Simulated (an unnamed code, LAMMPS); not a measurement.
**What do other settings change for glassy 71SiO2-17Al2O3-4Li2O-4ZnO-4Gd2O3 (mol %) (81 atoms)?**

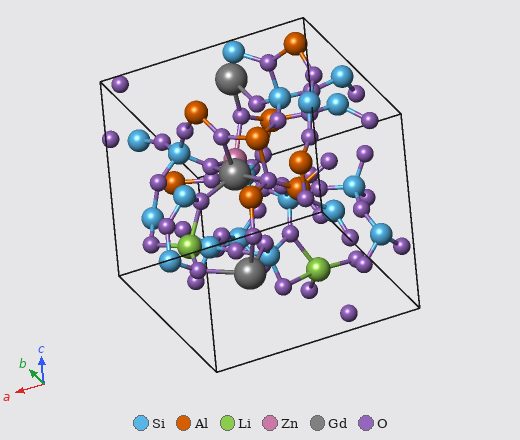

The cell (silicon blue, aluminium orange, lithium green, zinc pink, gadolinium grey, oxygen purple). Bonds to atoms that aren't drawn are left out. Some periodic images of atoms are drawn too.

Density of this cell: 3.03 g/cm³. The cell holds 81 atoms: 17 Si, 8 Al, 2 Li, 1 Zn, 2 Gd and 51 O. Its edges and angles: a = 10.138 Å, b = 10.138 Å, c = 10.138 Å, α = 90.0°, β = 90.0°, γ = 90.0°. 81 atoms (17 Si, 8 Al, 2 Li, 1 Zn, 2 Gd, 51 O) placed at random at 2.84 g/cm³, melted at 4000 K for 10 ps at fixed volume with the Morse and Coulomb pair potential with partial charges (Pedone, Malavasi, Menziani, Cormack and Segre, J. Phys. Chem. B 110, 11780 (2006)). Quenched from 4000 K to 300 K at 50 K/ps and fixed volume, held 10 ps at zero pressure.

Geometry: as in the input.

Reference run: Kohn-Sham DFT, PBE, PAW (set soft_2), plane waves (unnamed code), cutoff 420 eV, Γ point, gaussian smearing of 0.025 eV, spin polarised, started with 2 parallel moments, ending at 14.0 μB in the cell.

```
r.m.s. force component                           : 1.239 eV/Å
pressure                                         : 6.897 GPa
gap (highest filled to lowest empty level) : 2.021 eV
SCF cycles                                       : 56
time                                             : 2 min on 4 threads of Arm Neoverse V1, shared host
```

Variants, in no order:
A. cutoff 250 eV
B. k-mesh 2×2×2
C. cutoff 300 eV

Q: Order the variants from the smallest to the largest r.m.s. change of the forces.

B, C, A.

| variant | Δ force, r.m.s. (meV/Å) | share of r.m.s. force (%) |
| --- | --- | --- |
| B. k-mesh 2×2×2 | 4.93 | 0.398 |
| C. cutoff 300 eV | 34.0 | 2.74 |
| A. cutoff 250 eV | 162 | 13.1 |

The run was spin polarised, started with 2 parallel moments, ending at 14.0 μB in the cell; that starting order needn't be the real material's, and it bears on forces, charges and levels. Without a Hubbard term or exact exchange, open shells on Gd are likely too delocalised.

[Logs are printed without paths, hosts, clocks, repeated set-up lines and the standing remarks that a program may print on its own settings, such as how far it seeks lower states.]

[Hosts, paths, dates, database ids (printed as entryN), source tags and the programs' standing remarks are cut or masked in the printed files.]
